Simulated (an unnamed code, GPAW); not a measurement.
# Optical response of a layer of NiSO (model structure)

Wanted: the polarisability per area and the absorbance of a NiSO (model structure) sheet. The structure is a model built here, which may or may not match a known phase. The cell is first relaxed with the unnamed code.

Method: DFT, PBE, plane-wave PAW (GPAW data sets), scalar-relativistic, RPA, optical limit, in GPAW 26.7.0.

### 1. The starting structure

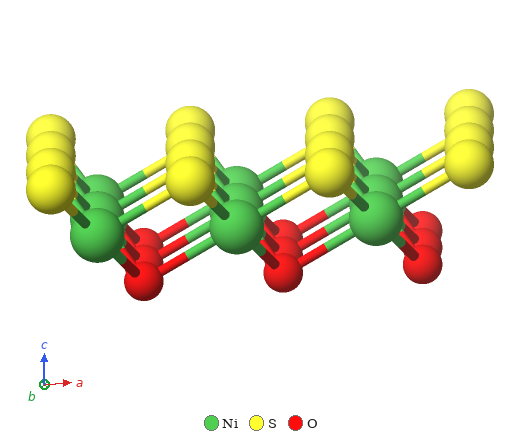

Start, viewed nearly edge on; nickel green, sulfur yellow, oxygen red. 3×3×1 cells are drawn. Bonds to atoms that aren't drawn are left out. Some periodic images of atoms are drawn too.

The cell holds 3 atoms: 1 Ni, 1 S and 1 O. Its edges and angles: a = 3.189 Å, b = 3.189 Å, c = 28.126 Å, α = 90.0°, β = 90.0°, γ = 60.0°. The O of the upper face replaced by S in a single layer of NiO2. Vacuum lies along c. The height across the vacuum is the one that the program set for its solve, not the one typed.

Structure file:

```cif
data_structure
_symmetry_space_group_name_H-M 'P 1'
_symmetry_Int_Tables_number 1
_cell_length_a 3.1887
_cell_length_b 3.1887
_cell_length_c 28.1259
_cell_angle_alpha 90.000
_cell_angle_beta 90.000
_cell_angle_gamma 60.000
_cell_volume 247.67
loop_
_atom_site_label
_atom_site_type_symbol
_atom_site_fract_x
_atom_site_fract_y
_atom_site_fract_z
_atom_site_occupancy
Ni1 Ni 0.33333 0.33333 0.31825 1
S2 S 0.00000 0.00000 0.35670 1
O3 O 0.66667 0.66667 0.27980 1
```

### 2. Relaxation

Spectra hang on bond lengths, so the cell is first brought to its minimum.

This step: DFT, PBE, plane-wave PAW, default files, scalar-relativistic, relaxation (unnamed code).

The input, input.yaml:

```yaml
crystal:
  lattice:
    - [3.1887478267, -5.8e-09, 0.0]
    - [1.5943739184, 2.7615366213, 0.0]
    - [0.0, 0.0, 17.90212731]
  atoms:
    - { symbol: Ni, position: [0.3333333333, 0.3333333333, 0.5], spin: 1.0 }
    - { symbol: S, position: [0.0, 0.0, 0.56040977] }
    - { symbol: O, position: [0.6666666667, 0.6666666667, 0.43959023] }
  periodic: [true, true, false]
magnetization:
  spin_polarized: true
kpoints:
  mp_grid: { grid: [8, 8, 1] }
scf:
  occupations: { method: fermi_dirac, width: 0.05 }
hamiltonian:
  xc: pbe
output:
  forces: true
  stress: true
relax:
  f_tol: 0.02
  max_steps: 50
  cell: {}
```

On the command line:

```sh
$ dft run input.yaml --threads 1 --pin off --max-ram 4096MiB --backend cpu --events-out ev --progress --plain --runs-dir out
```

Numbers of over 12 decimals in the logs are rounded to 6 here.

The log of the run:

```text
Warning: crystal.periodic: the lattice vector that does not repeat stood 0.000° off the slab's normal, 17.902 Å along it as the deck builds it. The run solves the slab on a vector along the normal, 28.126 Å long, with every atom where it was (on the deck's vector they left 15.74 Å outside them, and the widest stretch free of ions among them is 1.08 Å). A fractional position that the run reports is one of the run's ce [...]
crystal.periodic: the lattice vector that does not repeat stood 0.000° off the slab's normal, 17.902 Å along it as the deck builds it. The run solves the slab on a vector along the normal, 28.126 Å long, with every atom where it was (on the deck's vector they left 15.74 Å outside them, and the widest stretch free of ions among them is 1.08 Å). A fractional position that the run reports is one of the run's cell, which [...]
Engine: dft, aarch64-unknown-linux-gnu
Pseudopotentials: kind: paw
Pseudopotential: Ni, paw, valence charge 18, recommended cutoff 420 eV (normal), Ni.paw
Pseudopotential: S, paw, valence charge 6, recommended cutoff 420 eV (normal), S.paw
Pseudopotential: O, paw, valence charge 6, recommended cutoff 420 eV (normal), O.paw
Functional definition: PBE
  parameter kappa = 0.804
  parameter beta = 0.066725
  exchange = pbe_x(kappa = kappa, mu = beta*pi^2/3)
  correlation = pbe_c(beta = beta)
Crystal: 3 atoms, lattice volume = 247.672 Å³
Basis set: ecut = 420 eV, 4893 PW (Γ), exchange–correlation on 48×48×384 points (8 copies of the dense FFT grid, shifted against one another)
Bands: 20, of which v1, the nominal top of the filled ones, is band 15 counted from 1 (14 counted from 0)
Symmetry: 6 space group operations
Space group: P3m1 (ITA 156), of the structure as read, at distance tolerance 6.3e-5 Å
Magnetic group: BNS 156.49 (UNI 1279), of the structure as read, at distance tolerance 6.3e-5 Å
k-points: 10 of 64 (time reversal used)
Non-local potential: Ni, projectors of the file, l = 0: 3, l = 1: 2, l = 2: 3, l = 3: 1
Non-local potential: S, projectors of the file, l = 0: 2, l = 1: 2, l = 2: 2
Non-local potential: O, projectors of the file, l = 0: 2, l = 1: 2, l = 2: 1
PAW form: soft (Blöchl's): semilocal exchange-correlation on the pseudo side does not see the compensation charge
PAW one-centre angular grid: Ni, 590 points (default); XC on 64 Gauss nodes
PAW one-centre angular grid: S, 110 points (default); XC on 64 Gauss nodes
PAW one-centre angular grid: O, 110 points (default); XC on 64 Gauss nodes
Initial density: superposition of atomic densities (neutral atoms: chi_scale 0, normalization atom)
Starting moments: Σ|m| = 1 μB on 1 of 3 sites
Initial wavefunctions: pseudopotential atomic-orbital guess
Functional: x = pbe(κ = 0.804, μ = 0.219515), c = pbe(β = 0.066725)
SCF iter   1: F=—  HF=-7308.291807 eV  |F-HF|=—  |Δ(HF+E_count)|=         —  Δρ=3.96e-2 (↑3.96e-2 ↓2.84e-2)  dr2=1.35e1  dr2_m=5.61e-1  M=0.134 μB ∫|m|=0.738 μB  β_m=0.30  ethr=3.10e-3  ⟨swp⟩=12.9  Hψ=3335  notcnv=0
Mixer restart at iter 1: flushing history
preconditioner: auto → LDOS  [metal: Δε(μ)=0.143 eV  Ē_g=10.743 eV  σ=0.050 eV  W_gap=0.48  n_scr=16 (ndim 8)  ℏωp=11.1 eV  f_vac=0.799  D(μ)=1.61/eV (n_scr^D=8)]
spin=Collinear: LDOS preconditioning applied to the charge; magnetization (m = ρ↑ − ρ↓) channel mixes plain (no charge-response kernel on spin).
SCF iter   2: F=—  HF=-7307.102123 eV  |F-HF|=—  |Δ(HF+E_count)|=    1.19e0  Δρ=2.50e-2 (↑2.50e-2 ↓1.76e-2)  dr2=3.38e0  dr2_m=4.74e-1  M=0.007 μB ∫|m|=0.662 μB  β_m=0.51  ethr=3.10e-3  ⟨swp⟩=3.5  Hψ=839  notcnv=0  defer=4
preconditioner: auto → none  [insulator: Δε(μ)=0.367 eV  Ē_g=10.323 eV  σ=0.050 eV  W_gap=0.95  n_scr=16 (ndim 8)  ℏωp=11.1 eV  f_vac=0.801  D(μ)=0.13/eV (n_scr^D=2)  ε∞_Penn≈2.1]
SCF iter   3: F=—  HF=-7307.317505 eV  |F-HF|=—  |Δ(HF+E_count)|=   2.15e-1  Δρ=1.04e-2 (↑1.04e-2 ↓9.74e-3)  dr2=1.34e0  dr2_m=9.76e-2  M=0.000 μB ∫|m|=0.421 μB  β_m=0.49  ethr=3.10e-3  ⟨swp⟩=4.0  Hψ=734  notcnv=0  defer=4
SCF iter   4: F=—  HF=-7307.812715 eV  |F-HF|=—  |Δ(HF+E_count)|=   4.95e-1  Δρ=1.47e-2 (↑1.47e-2 ↓1.21e-2)  dr2=6.56e0  dr2_m=1.64e-2  M=-0.000 μB ∫|m|=0.283 μB  β_m=0.32  ethr=3.10e-3  ⟨swp⟩=5.0  Hψ=1098  notcnv=0  defer=7  recentre
SCF iter   5: F=—  HF=-7307.335316 eV  |F-HF|=—  |Δ(HF+E_count)|=   4.77e-1  Δρ=5.45e-3 (↑4.42e-3 ↓5.45e-3)  dr2=2.17e-1  dr2_m=3.61e-2  M=-0.000 μB ∫|m|=0.283 μB  β_m=0.43  ethr=3.10e-3  ⟨swp⟩=4.0  Hψ=953  notcnv=0  defer=2
SCF iter   6: F=—  HF=-7307.370179 eV  |F-HF|=—  |Δ(HF+E_count)|=         —  Δρ=3.44e-3 (↑2.87e-3 ↓3.44e-3)  dr2=3.42e-2  dr2_m=1.85e-2  M=-0.000 μB ∫|m|=0.096 μB  β_m=0.43  ethr=7.23e-4  ⟨swp⟩=3.4  Hψ=770  notcnv=0  defer=3
SCF iter   7: F=—  HF=-7307.360989 eV  |F-HF|=—  |Δ(HF+E_count)|=   9.19e-3  Δρ=2.64e-3 (↑2.64e-3 ↓1.03e-3)  dr2=3.97e-2  dr2_m=2.98e-3  M=-0.000 μB ∫|m|=0.047 μB  β_m=0.46  ethr=1.14e-4  ⟨swp⟩=4.2  Hψ=867  notcnv=0  defer=3
SCF iter   8: F=—  HF=-7307.363989 eV  |F-HF|=—  |Δ(HF+E_count)|=   3.00e-3  Δρ=9.11e-4 (↑9.11e-4 ↓6.49e-4)  dr2=1.71e-3  dr2_m=9.03e-4  M=-0.000 μB ∫|m|=0.028 μB  β_m=0.56  ethr=1.14e-4  ⟨swp⟩=4.0  Hψ=774  notcnv=0  defer=3
SCF iter   9: F=—  HF=-7307.367492 eV  |F-HF|=—  |Δ(HF+E_count)|=   3.50e-3  Δρ=4.70e-4 (↑4.27e-4 ↓4.70e-4)  dr2=1.93e-3  dr2_m=2.43e-4  M=-0.000 μB ∫|m|=0.015 μB  β_m=0.71  ethr=5.69e-6  ⟨swp⟩=3.9  Hψ=1078  notcnv=0  defer=2
SCF iter  10: F=—  HF=-7307.367915 eV  |F-HF|=—  |Δ(HF+E_count)|=   4.23e-4  Δρ=2.79e-4 (↑2.79e-4 ↓2.57e-4)  dr2=1.62e-3  dr2_m=4.71e-6  M=0.000 μB ∫|m|=0.002 μB  β_m=0.65  ethr=5.69e-6  ⟨swp⟩=2.9  Hψ=835  notcnv=0  defer=2
SCF iter  11: F=—  HF=-7307.367986 eV  |F-HF|=—  |Δ(HF+E_count)|=   7.09e-5  Δρ=1.02e-4 (↑6.46e-5 ↓1.02e-4)  dr2=1.69e-4  dr2_m=1.68e-6  M=-0.000 μB ∫|m|=0.002 μB  β_m=0.81  ethr=5.41e-6  ⟨swp⟩=2.5  Hψ=571  notcnv=0  defer=2
SCF iter  12: F=—  HF=-7307.368004 eV  |F-HF|=—  |Δ(HF+E_count)|=   1.81e-5  Δρ=5.00e-5 (↑1.42e-5 ↓5.00e-5)  dr2=1.81e-5  dr2_m=9.58e-7  M=-0.000 μB ∫|m|=0.001 μB  β_m=0.75  ethr=5.63e-7  ⟨swp⟩=2.2  Hψ=614  notcnv=0  defer=2
SCF iter  13: F=—  HF=-7307.368004 eV  |F-HF|=—  |Δ(HF+E_count)|=   1.45e-7  Δρ=3.00e-5 (↑1.79e-5 ↓3.00e-5)  dr2=6.54e-6  dr2_m=1.13e-7  M=-0.000 μB ∫|m|=0.000 μB  β_m=0.62  ethr=6.03e-8  ⟨swp⟩=2.9  Hψ=690  notcnv=0  defer=2
SCF iter  14: F=—  HF=-7307.368005 eV  |F-HF|=—  |Δ(HF+E_count)|=   4.47e-7  Δρ=3.94e-6 (↑3.14e-6 ↓3.94e-6)  dr2=5.35e-8  dr2_m=1.70e-8  M=-0.000 μB ∫|m|=0.000 μB  β_m=0.61  ethr=2.18e-8  ⟨swp⟩=2.9  Hψ=717  notcnv=0  defer=2
[...]
relax step   5: F+E_penalty+E_count = -7307.69558642 eV  Δ(F+E_penalty+E_count) = -4.012e-4 eV  max|allowed force component| = 3.356e-3 eV/Å  Δτ_max = 0.0041 Å  P = -0.008 N/m  Ω = 232.873 Å³  energy of the carried Pulay correction = +5.049e-3 eV  fix = [c, alpha, beta]  reactions: c -0.000 N/m  (10 SCF iters, dr2 threshold 5.50e-8 eV, accepted)
[...]
relax step   6: F+E_penalty+E_count = -7307.69183068 eV  Δ(F+E_penalty+E_count) = +3.756e-3 eV  max|allowed force component| = 3.375e-3 eV/Å  Δτ_max = 0.0000 Å  P = -0.086 N/m  Ω = 232.873 Å³  fix = [c, alpha, beta]  reactions: c -0.000 N/m  stress off target by 8.59e-2 N/m on what of the cell is left free  SCF on the basis re-selected at this cell (its energy is not comparable with the rows above)  (14 SCF iters)
[...]
relax step   7: F+E_penalty+E_count = -7307.69198367 eV  Δ(F+E_penalty+E_count) = -1.530e-4 eV  max|allowed force component| = 2.139e-3 eV/Å  Δτ_max = 0.0012 Å  P = -0.005 N/m  Ω = 232.538 Å³  energy of the carried Pulay correction = +1.232e-4 eV  fix = [c, alpha, beta]  reactions: c -0.000 N/m  (10 SCF iters, dr2 threshold 1.25e-8 eV, accepted)
iter 1 solved again at ethr=7.04e-7 eV; its pass at ethr=3.10e-3 eV (dr2=2.11e-4 eV) is discarded
SCF iter   1: F=—  HF=-7307.691760 eV  |F-HF|=—  |Δ(HF+E_count)|=         —  Δρ=2.81e-6 (↑2.80e-6 ↓2.81e-6)  dr2=1.75e-8  dr2_m=6.45e-12  M=-0.000 μB ∫|m|=0.000 μB  β_m=0.65  ethr=7.04e-7  ⟨swp⟩=5.3  Hψ=4994  notcnv=0
eigensolver tolerance schedule: the retry pair's looser diagonalisation over-reported the residual by 12052.70 of it (diagonalisation noise at an unbounded share of the residual, at the tolerance the schedule requests for it); recorded, not acted on — ethr = c·dr2/N_el stays at c = 1.0e-1
preconditioner: auto → none  [insulator: Δε(μ)=0.489 eV  Ē_g=10.274 eV  σ=0.050 eV  W_gap=0.98  n_scr=16 (ndim 8)  ℏωp=11.4 eV  f_vac=0.805  D(μ)=0.07/eV (n_scr^D=2)  ε∞_Penn≈2.2]
SCF iter   2: F=—  HF=-7307.691823 eV  |F-HF|=—  |Δ(HF+E_count)|=   6.29e-5  Δρ=3.34e-6 (↑3.34e-6 ↓3.31e-6)  dr2=2.89e-7  dr2_m=2.45e-12  M=-0.000 μB ∫|m|=0.000 μB  β_m=0.30  ethr=5.84e-11  ⟨swp⟩=5.5  Hψ=1471  notcnv=0
SCF iter   3: F=—  HF=-7307.691823 eV  |F-HF|=—  |Δ(HF+E_count)|=   1.22e-8  Δρ=2.41e-6 (↑2.37e-6 ↓2.41e-6)  dr2=1.37e-7  dr2_m=3.45e-12  M=-0.000 μB ∫|m|=0.000 μB  β_m=0.21  ethr=5.84e-11  ⟨swp⟩=2.4  Hψ=672  notcnv=0
SCF iter   4: F=—  HF=-7307.691823 eV  |F-HF|=—  |Δ(HF+E_count)|=   5.83e-9  Δρ=1.13e-6 (↑1.11e-6 ↓1.13e-6)  dr2=1.72e-8  dr2_m=2.63e-12  M=-0.000 μB ∫|m|=0.000 μB  β_m=0.33  ethr=5.84e-11  ⟨swp⟩=2.2  Hψ=559  notcnv=0
SCF iter   5: F=—  HF=-7307.691823 eV  |F-HF|=—  |Δ(HF+E_count)|=   1.15e-9  Δρ=3.80e-7 (↑3.53e-7 ↓3.80e-7)  dr2=1.13e-9  dr2_m=8.28e-13  M=-0.000 μB ∫|m|=0.000 μB  β_m=0.28  ethr=5.73e-11  ⟨swp⟩=1.4  Hψ=439  notcnv=0
SCF iter   6: F=—  HF=-7307.691823 eV  |F-HF|=—  |Δ(HF+E_count)|=  5.49e-10  Δρ=1.45e-7 (↑1.42e-7 ↓1.45e-7)  dr2=1.21e-10  dr2_m=6.06e-13  M=-0.000 μB ∫|m|=0.000 μB  β_m=0.59  ethr=3.77e-12  ⟨swp⟩=3.2  Hψ=846  notcnv=0
SCF iter   7: F=—  HF=-7307.691823 eV  |F-HF|=—  |Δ(HF+E_count)|=  5.16e-10  Δρ=1.96e-7 (↑1.79e-7 ↓1.96e-7)  dr2=2.76e-10  dr2_m=2.46e-13  M=-0.000 μB ∫|m|=0.000 μB  β_m=0.55  ethr=1.00e-12  ⟨swp⟩=2.2  Hψ=654  notcnv=0
SCF iter   8: F=—  HF=-7307.691823 eV  |F-HF|=—  |Δ(HF+E_count)|=  3.29e-10  Δρ=1.35e-7 (↑1.25e-7 ↓1.35e-7)  dr2=1.64e-10  dr2_m=8.97e-14  M=-0.000 μB ∫|m|=0.000 μB  β_m=0.50  ethr=1.00e-12  ⟨swp⟩=3.1  Hψ=732  notcnv=0
SCF iter   9: F=—  HF=-7307.691823 eV  |F-HF|=—  |Δ(HF+E_count)|=  5.09e-11  Δρ=8.92e-8 (↑7.99e-8 ↓8.92e-8)  dr2=5.76e-11  dr2_m=6.13e-14  M=-0.000 μB ∫|m|=0.000 μB  β_m=0.75  ethr=1.00e-12  ⟨swp⟩=1.2  Hψ=421  notcnv=0
SCF iter  10: F=—  HF=-7307.691823 eV  |F-HF|=—  |Δ(HF+E_count)|=  1.64e-11  Δρ=5.57e-8 (↑5.31e-8 ↓5.57e-8)  dr2=1.80e-11  dr2_m=1.20e-14  M=-0.000 μB ∫|m|=0.000 μB  β_m=0.88  ethr=1.00e-12  ⟨swp⟩=2.9  Hψ=690  notcnv=0
SCF iter  11: F=-7307.691823 eV  HF=-7307.691823 eV  |F-HF|=3.18e-11  |Δ(HF+E_count)|=  4.00e-11  Δρ=3.38e-8 (↑3.38e-8 ↓3.37e-8)  dr2=1.11e-11  dr2_m=8.12e-16  M=-0.000 μB ∫|m|=0.000 μB  ethr=1.00e-12  ⟨swp⟩=7.0  Hψ=2246  notcnv=0
the starting moments were not kept: the SCF closed with an absolute magnetisation of 5.7e-8 μB, where they sum to 1 μB in size (1 site). That is at most 0.1 of that sum. Measured as dr2_m measures the in/out step, that magnetisation stands 1.4e-15 eV from none, at or under the dr2_threshold of 2.0e-11 eV: it is no larger than a step whose dr2_m would equal this threshold.
SCF 8 converged in 11 iterations: F = -7307.691823 eV  dr2 = 1.11e-11
relax step   8: F+E_penalty+E_count = -7307.69182262 eV  Δ(F+E_penalty+E_count) = +1.611e-4 eV  max|allowed force component| = 2.136e-3 eV/Å  Δτ_max = 0.0000 Å  P = -0.007 N/m  Ω = 232.538 Å³  fix = [c, alpha, beta]  reactions: c -0.000 N/m  stress off target by 6.89e-3 N/m on what of the cell is left free  SCF on the basis re-selected at this cell (its energy is not comparable with the rows above)  (11 SCF iters)
basis re-selected at this cell: Δ(F+E_penalty+E_count) = +1.611e-4 eV, ΔP = -0.002 N/m vs the last step (what re-selecting the basis moved, of the pressure what is left beyond the Pulay correction that the steps carried, after the strain that the cell walked since its last selection, with what the two solves' SCF thresholds leave and, on support functions, any second-order correction that the steps lacked; it is no m [...]
SCF converged after 11 iterations
Magnetization: -0.0000 μB (15.0000 up, 15.0000 down)
Absolute magnetization: 0.0000 μB (∫|ρ↑−ρ↓|, with the PAW one-centre terms)
Spin contamination: 0.0000 ħ² per cell (⟨S²⟩ above its minimum at these occupations)
Per-site moments (μB) at R_I (Å): [(9.154343142316415e-9, 0.823383), (6.957519856022755e-9, 0.895496), (-2.335415082184408e-8, 0.823383)]
Free energy (F): -7307.691823 eV
Harris-Foulkes:  -7307.691823 eV  (|F-HF|=3.18e-11)
Internal energy: -7307.690789 eV  (E = F + TS)
E sigma→0 (E₀):  -7307.691306 eV
Entropy (-TS):   -0.001034 eV (-0.345 meV/atom)
Fermi energy:    -6.518950 eV
--- Per-component energies (eV) ---
  E_band       = -906.580536
  E_kinetic    = 558.014555
  E_local      = -64840.260704  (includes V_loc(G=0)·N_el)
  E_nonlocal   = 706.580771
  E_hartree    = 31756.023362
  E_xc         = -254.488813
  E_vxc        = -289.316970  (∫ρ·V_xc dr)
  E_paw        = -2381.207224  (= ΣΔE_a)
  E_vpaw       = -553.647552  (= ΣTr[D̂ρ^β])
  E_aug_tail   = 0.002917  (compensation charges beyond the density's cutoff)
  E_ewald      = 27147.644347
  E_smearing   = -0.001034  (= −TS)
  E_closure    = 0.000000  (closes the sum)
  Σ components = -7307.691823   (vs F -7307.691823, Δ=0.00e0)
--- Forces (eV/Å), atoms counted from 1 ---
  atom   1  Ni     0.00000000     0.00000000     0.00211290
  atom   2  S      0.00000000     0.00000000    -0.00213642
  atom   3  O      0.00000000     0.00000000     0.00002263
  max |Σ_I F_I| component: 8.92e-7 eV/Å
--- 2D stress c σ (N/m, compression-positive) ---
       -0.006888       0.000000      -0.000000
       -0.000000      -0.006888       0.000000
       -0.000000       0.000000      -0.000000
  P = ½ c Tr σ = -0.0069 N/m
--- Relaxed structure (6 steps of the walk, 6 accepted, 2 SCFs on fresh bases) ---
  F+E_penalty+E_count = -7307.69182262 eV   max|allowed force component| = 2.136e-3 eV/Å   (the final SCF, on the basis selected at the relaxed cell)
  cell:  # Å, volume = 232.5375 Å³
    - [3.089786, -5.635132637832447e-9, 0]
    - [1.544893, 2.675833, 0]
    - [0, 0, 28.125854]
  atoms:
    - { symbol: Ni, position: [0.333333, 0.333333, 0.314202] }
    - { symbol: S, position: [1.0461171538733771e-18, -2.80306246094199e-19, 0.358189] }
    - { symbol: O, position: [0.666667, 0.666667, 0.282360] }
```

It took 98 s on 1 thread of Arm Neoverse V1, shared host; peak memory 0.48 GiB.

With the open boundary the program solves in a cell lengthened to 28.1 Å along the normal; volumes below are of that cell.

The steps of the relaxation:

| step | energy less that of the first step (eV) | largest force component (eV/Å) | volume (Å³) |
| --- | --- | --- | --- |
| 1 | 0.0000 | 2.8259 | 247.67 |
| 2 | -0.2621 | 0.9995 | 244.76 |
| 3 | -0.3225 | 0.2543 | 235.17 |
| 4 | -0.3272 | 0.0297 | 233.56 |
| 5 | -0.3276 | 0.0034 | 232.87 |
| 6* | -0.3238 | 0.0034 | 232.87 |
| 7 | -0.3240 | 0.0021 | 232.54 |
| 8* | -0.3238 | 0.0021 | 232.54 |

Relaxation steps marked * repeat the geometry before them on a plane-wave basis chosen anew for their cell, so energy and pressure can jump there.

The run keeps the 6 symmetry operations that it works with, so distortions that break them were not tested.

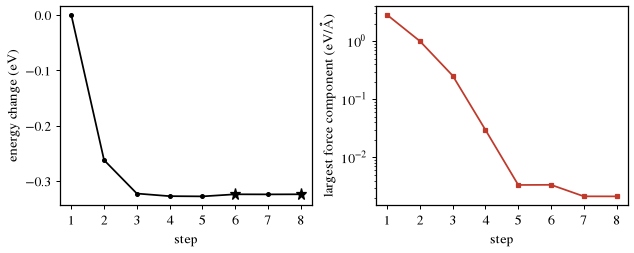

Energy and largest force along the relaxation. Stars mark steps on a basis chosen anew.

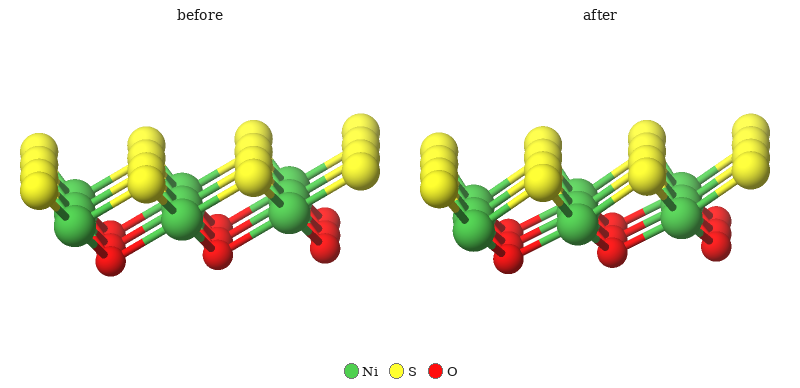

Before and after, at one scale. Bonds to atoms that aren't drawn are left out.

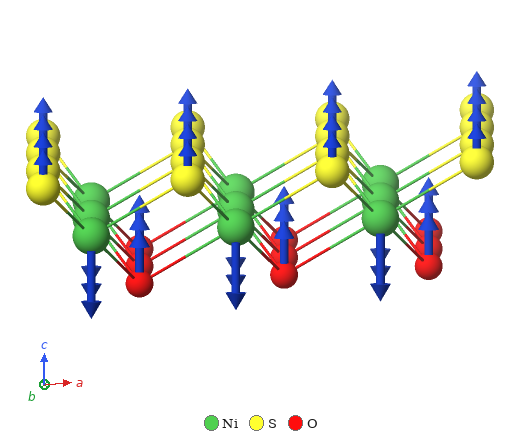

Displacements in the relaxation, exaggerated, measured against the changing cell; the longest in the cell stands for 0.11 Å. Bonds to atoms that aren't drawn are left out. 3×3×1 cells are drawn. Some periodic images of atoms are drawn too.

| cell as run | before | after | change |
| --- | --- | --- | --- |
| a (Å) | 3.189 | 3.090 | -3.1 % |
| b (Å) | 3.189 | 3.090 | -3.1 % |

The atoms that moved most (Å, along periodic axes as changes of fractional coordinates times the final cell, across vacuum about the mean position):

| atom | dx | dy | dz | length |
| --- | --- | --- | --- | --- |
| Ni1 | 0.000 | 0.000 | -0.114 | 0.114 |
| O3 | 0.000 | 0.000 | 0.072 | 0.072 |
| S2 | 0.000 | 0.000 | 0.042 | 0.042 |

Final coordinates:

```
Ni S O
1.0
     3.08979    0.00000    0.00000
     1.54489    2.67583    0.00000
     0.00000    0.00000   28.12585
Ni S O
1 1 1
Cartesian
  1.5449 0.8919 8.8372
  0.0000 0.0000 10.0744
  3.0898 1.7839 7.9416
```

The relaxation ends with a largest force component of 0.0021 eV/Å. The starting moments have collapsed: the run ends non-magnetic.

(Continued in part 2 of 2.)

[Machine, clock and banner lines and Python warnings are left out of the logs.]

[Logs are printed without paths, hosts, clocks, repeated set-up lines and the standing remarks that a program may print on its own settings, such as how far it seeks lower states.]

[Hosts, paths, dates, database ids (printed as entryN), source tags and the programs' standing remarks are cut or masked in the printed files.]
